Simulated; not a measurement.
# Run report: GdBi2IO4, single-point calculation (part 1 of 2)

GdBi2IO4 (P4/mmm, 8 atoms in the cell), computed with DFT PBE+U, scalar-relativistic, plane waves, PAW, Ueff = 6 eV on Gd f, spin-polarised.

The structure derives from an entry of the Crystallography Open Database. Figures and captions count atoms from 1; the log counts them from 0 in places.

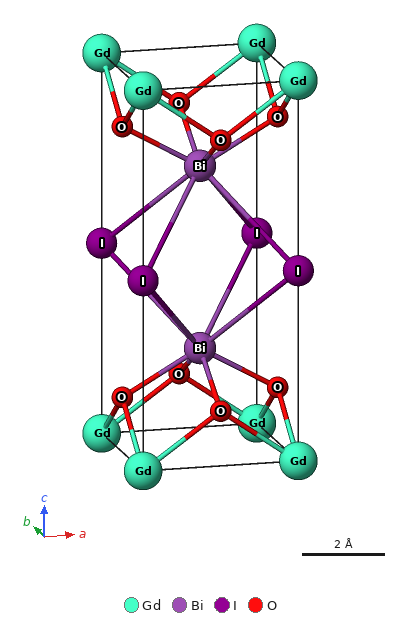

Fig. 1: The structure as given in the input (ball-and-stick view of the cell of the calculation, seen slightly off an axis). An atom can appear more than once, as a periodic image.

**The input**
```yaml
crystal:
  lattice:
    - [3.93874218, 0.0, 0.0]
    - [0.0, 3.93874218, 0.0]
    - [0.0, 0.0, 9.60982057]
  atoms:
    - { symbol: Gd, position: [0.0, 0.0, 0.0], spin: 7.0 }
    - { symbol: Bi, position: [0.5, 0.5, 0.7396] }
    - { symbol: Bi, position: [0.5, 0.5, 0.2604] }
    - { symbol: I, position: [0.0, 0.0, 0.5] }
    - { symbol: O, position: [0.5, 0.0, 0.856] }
    - { symbol: O, position: [0.0, 0.5, 0.856] }
    - { symbol: O, position: [0.5, 0.0, 0.144] }
    - { symbol: O, position: [0.0, 0.5, 0.144] }
basis:
  ecutwfc: 420
kpoints:
  mp_grid: { grid: [4, 4, 2] }
hamiltonian:
  xc: pbe
  hubbard: { sites: [{ species: Gd, l: f, u_eff: 6.0 }] }
scf:
  occupations: { method: gaussian, width: 0.1 }
  lower_state_search: "off"
output:
  forces: true
  stress: true
  eigenvalues: true
  populations: true
  hubbard: { sites: [{ species: Gd, l: f }] }
magnetization:
  spin_polarized: true
```

Launched with:
```bash
dft run input.yaml --threads 8 --pin off --max-ram 14336MiB --backend cpu --events-out ev --progress --plain --runs-dir out
```

**Output**
```
Gd: projections on atomic orbitals take those of the free atom [Kr 4d10] 4f7 5s2 5p6 5d1 6s2, of charge +0.00 (hamiltonian.pseudopotentials.projection_atoms); the dataset's partial waves leave at most 2.5e-4 of an orbital's norm unspanned inside its sphere
Bi: projections on atomic orbitals take those of the free atom [Xe 4f14] 5d10 6s2 6p3, of charge +0.00 (hamiltonian.pseudopotentials.projection_atoms); the dataset's partial waves leave at most 4.7e-5 of an orbital's norm unspanned inside its sphere
I: projections on atomic orbitals take those of the free atom [Kr] 4d10 5s2 5p5, of charge +0.00 (hamiltonian.pseudopotentials.projection_atoms); the dataset's partial waves leave at most 9.4e-6 of an orbital's norm unspanned inside its sphere
O: projections on atomic orbitals take those of the free atom [He] 2s2 2p4, of charge +0.00 (hamiltonian.pseudopotentials.projection_atoms); the dataset's partial waves leave at most 1.9e-8 of an orbital's norm unspanned inside its sphere
Engine: dft, x86_64-unknown-linux-gnu
Pseudopotentials: kind: paw
Pseudopotential: Gd, paw, valence charge 18, recommended cutoff 420 eV (normal), Gd.paw
Pseudopotential: Bi, paw, valence charge 15, recommended cutoff 420 eV (normal), Bi.paw
Pseudopotential: I, paw, valence charge 17, recommended cutoff 420 eV (normal), I.paw
Pseudopotential: O, paw, valence charge 6, recommended cutoff 420 eV (normal), O.paw
Functional definition: PBE
  parameter kappa = 0.804
  parameter beta = 0.06672455060314922
  exchange = pbe_x(kappa = kappa, mu = beta*pi^2/3)
  correlation = pbe_c(beta = beta)
Crystal: 8 atoms, lattice volume = 149.084 Å³
Basis set: ecut = 420 eV, 2961 PW (Γ), exchange–correlation on 54×54×144 points (8 copies of the dense FFT grid, shifted against one another)
Bands: 58, of which v1, the nominal top of the filled ones, is band 45 counted from 1 (44 counted from 0)
Symmetry: 16 space group operations
Space group: P4/mmm (ITA 123), of the structure as read, at distance tolerance 5.3e-5 Å
Magnetic group: BNS 123.339 (UNI 999), of the structure as read, at distance tolerance 5.3e-5 Å
k-points: 12 of 32
Non-local potential: Gd, projectors of the file, l = 0: 3, l = 1: 2, l = 2: 2, l = 3: 3
Non-local potential: Bi, projectors of the file, l = 0: 2, l = 1: 2, l = 2: 2, l = 3: 2
Non-local potential: I, projectors of the file, l = 0: 2, l = 1: 2, l = 2: 2, l = 3: 2
Non-local potential: O, projectors of the file, l = 0: 2, l = 1: 2, l = 2: 1
PAW form: soft (Blöchl's): semilocal exchange-correlation on the pseudo side does not see the compensation charge
PAW one-centre angular grid: Gd, 590 points (default); XC on 64 Gauss nodes
PAW one-centre angular grid: Bi, 590 points (default); XC on 64 Gauss nodes
PAW one-centre angular grid: I, 590 points (default); XC on 64 Gauss nodes
PAW one-centre angular grid: O, 110 points (default); XC on 64 Gauss nodes
Initial density: superposition of atomic densities (chi_scale 0.1, normalization cell, long waves kept (reshape's long-wave potential 0.02 eV rms))
Starting moments: Σ|m| = 7 μB on 1 of 8 sites
Initial wavefunctions: pseudopotential atomic-orbital guess
Functional: x = pbe(κ = 0.804, μ = 0.2195149727645171), c = pbe(β = 0.06672455060314922)
SCF iter   1: F=—  HF=-43917.876120 eV  |F-HF|=—  |Δ(HF+E_count)|=         —  Δρ=3.07e-1 (↑1.36e-1 ↓3.07e-1)  dr2=6.04e2  dr2_m=1.31e1  M=1.561 μB ∫|m|=1.770 μB  β_m=0.30  ethr=3.10e-3  ⟨swp⟩=6.4  Hψ=4894  notcnv=0
preconditioner: auto → Kerker (q_TF=auto, 2.504 Å⁻¹)  [metal: Δε(μ)=0.005 eV  Ē_g=15.646 eV  σ=0.100 eV  W_gap=0.03  n_scr=38 (ndim 8)  ℏωp=26.7 eV  f_vac=0.000  D(μ)=11.70/eV (n_scr^D=142)]
spin=Collinear: Kerker preconditioning applied to the charge; magnetization (m = ρ↑ − ρ↓) channel mixes plain (no charge-response kernel on spin).
SCF iter   2: F=—  HF=-43965.724022 eV  |F-HF|=—  |Δ(HF+E_count)|=    4.78e1  Δρ=4.12e-1 (↑4.12e-1 ↓2.14e-1)  dr2=6.88e2  dr2_m=1.55e1  M=0.337 μB ∫|m|=0.592 μB  β_m=0.30  ethr=3.10e-3  ⟨swp⟩=8.5  Hψ=4748  notcnv=0  defer=148
SCF iter   3: F=—  HF=-43908.666308 eV  |F-HF|=—  |Δ(HF+E_count)|=    5.71e1  Δρ=1.98e-1 (↑1.53e-1 ↓1.98e-1)  dr2=5.29e0  dr2_m=4.15e1  M=7.000 μB ∫|m|=7.129 μB  β_m=1.00  ethr=3.10e-3  ⟨swp⟩=4.5  Hψ=3789  notcnv=0  defer=133
SCF iter   4: F=—  HF=-43900.392160 eV  |F-HF|=—  |Δ(HF+E_count)|=    8.27e0  Δρ=2.83e-2 (↑1.60e-2 ↓2.83e-2)  dr2=2.95e0  dr2_m=2.95e-1  M=7.000 μB ∫|m|=7.105 μB  β_m=1.00  ethr=3.10e-3  ⟨swp⟩=4.2  Hψ=3769  notcnv=0  defer=126
SCF iter   5: F=—  HF=-43907.490068 eV  |F-HF|=—  |Δ(HF+E_count)|=    7.10e0  Δρ=1.86e-2 (↑1.55e-2 ↓1.86e-2)  dr2=2.89e0  dr2_m=1.06e-2  M=6.984 μB ∫|m|=6.984 μB  β_m=0.30  ethr=3.10e-3  ⟨swp⟩=4.0  Hψ=3129  notcnv=0  defer=120
Mixer restart at iter 5: flushing history
spin-set hold released at iteration 5 (site moments contracting): the magnetisation degrees of freedom join the quasi-Newton model from the next iteration; the mixer history was flushed
SCF iter   6: F=—  HF=-43909.916894 eV  |F-HF|=—  |Δ(HF+E_count)|=    2.43e0  Δρ=5.72e-3 (↑5.72e-3 ↓3.93e-3)  dr2=6.56e-1  dr2_m=7.91e-3  M=7.000 μB ∫|m|=7.061 μB  β_m=0.55  ethr=3.10e-3  ⟨swp⟩=3.9  Hψ=3048  notcnv=0  defer=75
SCF iter   7: F=—  HF=-43913.147128 eV  |F-HF|=—  |Δ(HF+E_count)|=    3.23e0  Δρ=1.15e-2 (↑8.14e-3 ↓1.15e-2)  dr2=6.83e-1  dr2_m=5.21e-3  M=7.000 μB ∫|m|=7.076 μB  β_m=0.52  ethr=7.37e-4  ⟨swp⟩=3.4  Hψ=3000  notcnv=0  defer=73
SCF iter   8: F=—  HF=-43912.902073 eV  |F-HF|=—  |Δ(HF+E_count)|=   2.45e-1  Δρ=5.76e-3 (↑1.58e-3 ↓5.76e-3)  dr2=2.04e-1  dr2_m=1.22e-2  M=7.000 μB ∫|m|=7.090 μB  β_m=0.55  ethr=7.37e-4  ⟨swp⟩=3.9  Hψ=2595  notcnv=0  defer=91
SCF iter   9: F=—  HF=-43912.887142 eV  |F-HF|=—  |Δ(HF+E_count)|=   1.49e-2  Δρ=4.26e-3 (↑1.47e-3 ↓4.26e-3)  dr2=1.59e-1  dr2_m=7.20e-3  M=7.000 μB ∫|m|=7.089 μB  β_m=0.78  ethr=2.29e-4  ⟨swp⟩=2.4  Hψ=1697  notcnv=0  defer=93
SCF iter  10: F=—  HF=-43912.857014 eV  |F-HF|=—  |Δ(HF+E_count)|=   3.01e-2  Δρ=1.95e-3 (↑1.40e-3 ↓1.95e-3)  dr2=2.88e-2  dr2_m=1.78e-3  M=7.000 μB ∫|m|=7.081 μB  β_m=0.73  ethr=1.79e-4  ⟨swp⟩=3.2  Hψ=2632  notcnv=0  defer=98
SCF iter  11: F=—  HF=-43912.854307 eV  |F-HF|=—  |Δ(HF+E_count)|=   2.71e-3  Δρ=9.82e-4 (↑5.17e-4 ↓9.82e-4)  dr2=7.39e-3  dr2_m=5.57e-4  M=7.000 μB ∫|m|=7.082 μB  β_m=0.86  ethr=3.23e-5  ⟨swp⟩=2.2  Hψ=1631  notcnv=0  defer=94
SCF iter  12: F=—  HF=-43912.853694 eV  |F-HF|=—  |Δ(HF+E_count)|=   6.13e-4  Δρ=6.45e-4 (↑2.55e-4 ↓6.45e-4)  dr2=2.02e-3  dr2_m=8.82e-5  M=7.000 μB ∫|m|=7.082 μB  β_m=0.93  ethr=8.30e-6  ⟨swp⟩=2.3  Hψ=1952  notcnv=0  defer=100
SCF iter  13: F=—  HF=-43912.853325 eV  |F-HF|=—  |Δ(HF+E_count)|=   3.69e-4  Δρ=1.32e-4 (↑1.12e-4 ↓1.32e-4)  dr2=3.06e-4  dr2_m=1.15e-6  M=7.000 μB ∫|m|=7.083 μB  β_m=0.97  ethr=2.27e-6  ⟨swp⟩=2.1  Hψ=2188  notcnv=0  defer=95
SCF iter  14: F=—  HF=-43912.853318 eV  |F-HF|=—  |Δ(HF+E_count)|=   7.53e-6  Δρ=3.12e-5 (↑2.84e-5 ↓3.12e-5)  dr2=1.32e-5  dr2_m=4.17e-8  M=7.000 μB ∫|m|=7.083 μB  β_m=0.98  ethr=3.44e-7  ⟨swp⟩=2.0  Hψ=2239  notcnv=0  defer=95
SCF iter  15: F=—  HF=-43912.853327 eV  |F-HF|=—  |Δ(HF+E_count)|=   9.55e-6  Δρ=1.23e-5 (↑1.23e-5 ↓1.23e-5)  dr2=1.82e-6  dr2_m=1.23e-9  M=7.000 μB ∫|m|=7.083 μB  β_m=0.99  ethr=1.49e-8  ⟨swp⟩=2.0  Hψ=2262  notcnv=0  defer=98
SCF iter  16: F=—  HF=-43912.853329 eV  |F-HF|=—  |Δ(HF+E_count)|=   1.64e-6  Δρ=1.04e-5 (↑1.04e-5 ↓9.30e-6)  dr2=7.49e-7  dr2_m=6.45e-9  M=7.000 μB ∫|m|=7.083 μB  β_m=0.94  ethr=2.04e-9  ⟨swp⟩=2.0  Hψ=2206  notcnv=0  defer=98
iter 17 met the thresholds in force, and the SCF goes on: an eigenvalue changes by 0.11 meV, over its tolerance of 0.07 meV (output.eigenvalues, Limitations)
SCF iter  17: F=-43912.853329 eV  HF=-43912.853329 eV  |F-HF|=5.69e-9  |Δ(HF+E_count)|=   1.63e-7  Δρ=2.31e-6 (↑2.31e-6 ↓2.21e-6)  dr2=6.09e-8  dr2_m=5.85e-10  M=7.000 μB ∫|m|=7.083 μB  β_m=0.97  ethr=1.12e-10  ⟨swp⟩=13.2  Hψ=8332  notcnv=0
SCF iter  18: F=-43912.853329 eV  HF=-43912.853329 eV  |F-HF|=7.81e-9  |Δ(HF+E_count)|=   2.46e-8  Δρ=1.55e-6 (↑1.55e-6 ↓1.24e-6)  dr2=1.75e-8  dr2_m=2.07e-10  M=7.000 μB ∫|m|=7.083 μB  ethr=6.85e-11  ⟨swp⟩=2.3  Hψ=4648  notcnv=0
SCF 1 converged in 18 iterations: F = -43912.853329 eV  dr2 = 1.75e-8
  greatest PAW one-centre occupation: 0.999 electrons in one spin orbital (limit 2), on the Gd atom at site 0 (counted from 0), in its partial waves of l = 0
```

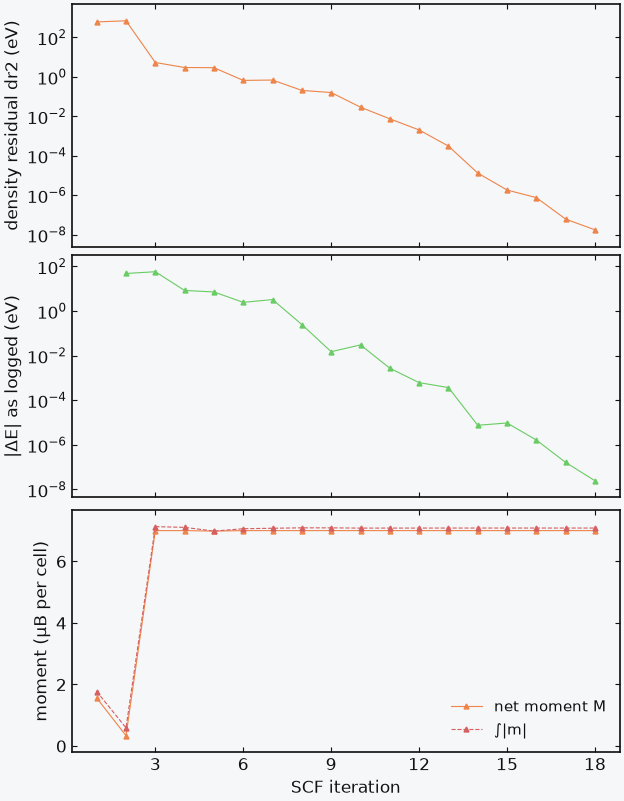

Fig. 2: Convergence of the self-consistent field: density residual dr2, size of the energy change and magnetic moment against the SCF iteration. The residual falls almost steadily, with no more than small rises. The net moment goes from 1.6 to 7.0 μB per cell, with excursions between 0.3 and 7.0 on the way.

```
SCF converged after 18 iterations
an eigenvalue changed by more than its tolerance at an iteration that met the thresholds in force, so the SCF went on 1 time: the last check found none over its tolerance
Magnetization: 7.0000 μB (48.0000 up, 41.0000 down)
Absolute magnetization: 7.0831 μB (∫|ρ↑−ρ↓|, with the PAW one-centre terms)
Spin contamination: 0.0069 ħ² per cell (⟨S²⟩ above its minimum at these occupations)
Per-site moments (μB) at R_I (Å): [(6.886991823285337, 0.992863089476964), (0.00035331608456553963, 0.9342602006236111), (0.00035331608456542693, 0.9342602006236114), (-0.00021265239169542013, 1.4906274751501911), (-0.009002852386885089, 0.9342602006236111), (-0.009002852386885212, 0.9342602006236111), (-0.009002852386885198, 0.9342602006236114), (-0.00900285238688533, 0.9342602006236114)]
Free energy (F): -43912.853329 eV
Harris-Foulkes:  -43912.853329 eV  (|F-HF|=7.81e-9)
Internal energy: -43912.853329 eV  (E = F + TS)
E sigma→0 (E₀):  -43912.853329 eV
Fermi energy:    10.449670 eV
```

Time and hardware: the PBE+U single point behind this (8 atoms in its input) needed 3.9 s of wall time on 8 threads of Intel Xeon Platinum 8488C (Sapphire Rapids), with a peak memory of 1 GiB. The host was shared with other jobs. The program was a development build.
